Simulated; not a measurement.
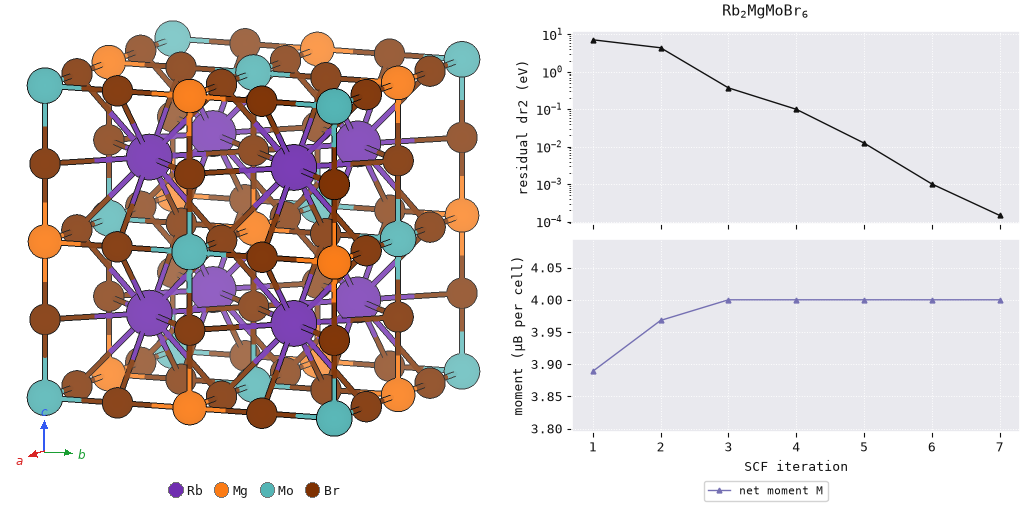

Beside the plot: the structure in its conventional cell.

The plot shows the SCF iterations of a calculation: density residual dr2, magnetic moments. dr2 is the charge part; the magnetisation has a residual of its own.

Rb₂MgMoBr₆ (10 atoms in the cell), run with an electronic-structure code.

```
crystal:
  lattice:
    - [0.0, 5.3655977501, 5.3655977501]
    - [5.3655977501, 0.0, 5.3655977501]
    - [5.3655977501, 5.3655977501, 0.0]
  atoms:
    - { symbol: Rb, position: [0.75, 0.75, 0.75] }
    - { symbol: Rb, position: [0.25, 0.25, 0.25] }
    - { symbol: Mg, position: [0.5, 0.5, 0.5] }
    - { symbol: Mo, position: [0.0, 0.0, 0.0], spin: 3.05 }
    - { symbol: Br, position: [0.7495281399, 0.2504718601, 0.2504718601] }
    - { symbol: Br, position: [0.2504718601, 0.2504718601, 0.7495281399] }
    - { symbol: Br, position: [0.2504718601, 0.7495281399, 0.7495281399] }
    - { symbol: Br, position: [0.2504718601, 0.7495281399, 0.2504718601] }
    - { symbol: Br, position: [0.7495281399, 0.2504718601, 0.7495281399] }
    - { symbol: Br, position: [0.7495281399, 0.7495281399, 0.2504718601] }
  symmetry: { detect: false }
basis:
  ecutwfc: 420
kpoints:
  mp_grid: { grid: [6, 6, 6] }
hamiltonian:
  xc: pbe
  dispersion: d3bj
scf:
  occupations: { method: gaussian, width: 0.1 }
output:
  forces: true
  eigenvalues: true
  stress: true
magnetization:
  spin_polarized: true
```

Launched with:
```bash
dft run input.yaml --threads 2 --pin off --max-ram 5120MiB --backend cpu --events-out ev --progress --plain --runs-dir out
```

Question: Did the calculation converge?

Answer: It was still iterating, at step 7, when the time limit ended it. The residual is still falling at the last step (down to 1.5 × 10⁻⁴).

Question: How do the moments develop?

Answer: The net moment goes from 3.9 to 4.0 μB per cell, though in an unconverged run this needn't be final.

Timing: the run behind this (10 atoms in its input) was stopped at its time limit after 1.9 min of wall time on 2 threads of Arm Neoverse V2, with a peak memory of 2.3 GiB. The host was shared with other jobs. The program was a development build.
